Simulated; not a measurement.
# Reflection and absorption of BaTe

BaTe, cubic, space group Fm3̄m (No. 225), with a = 6.820 Å. The run used r²SCAN, from independent transitions between the bands, on a mesh of 8 × 8 × 8 k-points, with Gaussian lines of 0.25 eV full width. The curves follow from the dielectric function.

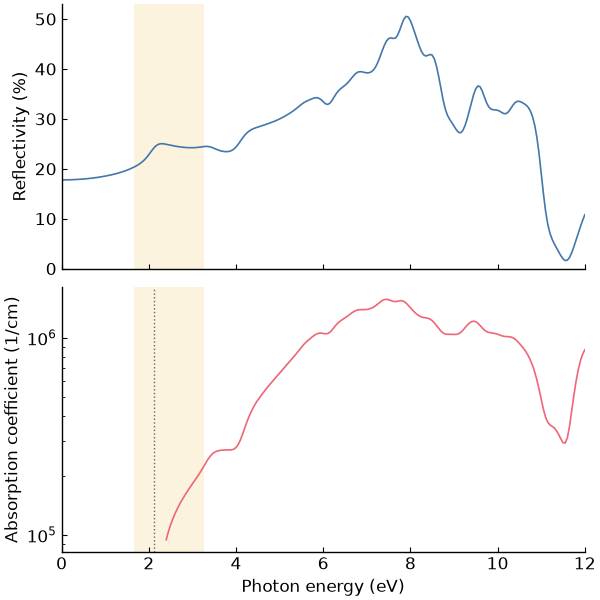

At normal incidence a surface in air reflects 18.5 % of light of 1.0 eV. In the range shown reflectivity peaks at 7.9 eV with 51 %. The dotted line marks the smallest vertical gap on the mesh, 2.13 eV. The absorption curve is drawn from 2.4 eV on, since nearer the gap the width of the lines shapes it. At 3.5 eV the coefficient is 260000 per cm, so the intensity falls to 1/e within 38.2 nm. Visible light is shaded.

Weak waves in the curves can still stem from the k-mesh. The attraction between electron and hole is left out; it would move strength to lower energies. Local fields are left out too. The smallest gap of all, 1.78 eV on the mesh, is indirect; the weak absorption that sets in there needs phonons and is missing here. r²SCAN as a rule gives too small a gap, while the missing spin–orbit coupling, sizeable for Te, as a rule widens it.

Values given without a source come from calculations.

The run (SCF and optical response, r2SCAN, BaTe, 2 atoms, k-mesh 6×6×6, cutoff 500 eV, dense mesh 8×8×8) took 9.3 s on 4 threads of Intel Xeon 6975P-C (Granite Rapids), shared host.
